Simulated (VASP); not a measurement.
# Co₂Si seen along its three axes

Co₂Si (space group Pnma, No. 62), a = 4.806 Å, b = 3.672 Å and c = 6.971 Å. This is the relaxed structure, by PBEsol in VASP.

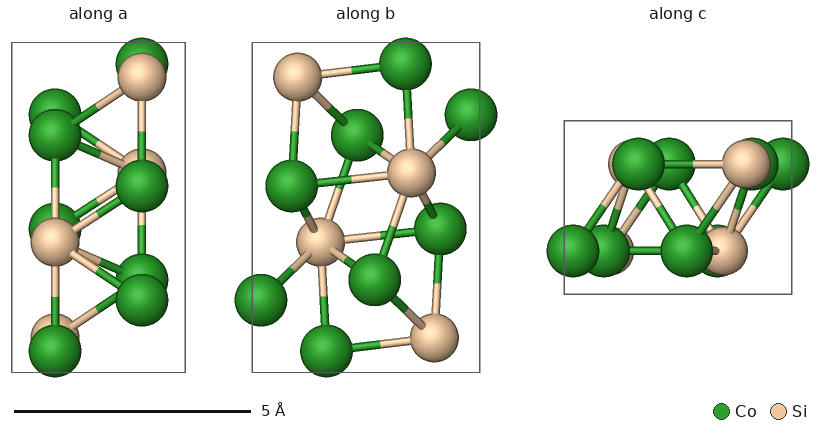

All three outlines are rectangles: b and c (3.67 by 6.97 Å) down a, a and c (4.81 by 6.97 Å) down b and a and b (4.81 by 3.67 Å) down c.

Measured cost: 19 min on 16 MPI ranks of AMD EPYC 9R45 (Zen 5), shared host (VASP, cell relaxation, PBEsol, spin-polarised, Co2Si, 12 atoms, k-mesh 8×10×6, cutoff 520 eV).
